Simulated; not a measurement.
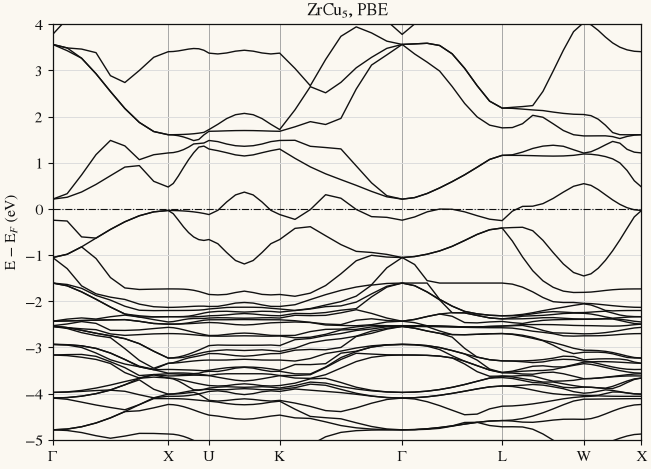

Band structure. Energies are counted from the Fermi level. The path runs straight from each named point to the next.

System: ZrCu5, space group F-43m, 6 atoms in the cell.

DFT, PBE, all-electron PAW with datasets made for the crystal, scalar-relativistic, no spin polarisation, 7×7×7 k mesh, Fermi-Dirac smearing of 0.05 eV.

Question: Does this material conduct, going by its bands?

Answer: A metal: 1 band crosses the Fermi level along this path.

Question: Which levels at Γ lie nearest to the Fermi level?

Answer: At Γ the nearest levels lie 0.24 eV below and 0.21 eV above the Fermi level.

Time and hardware: the run behind this (6 atoms in its input) took 38 s of wall time on 2 threads (processor not recorded). The program was a development build.
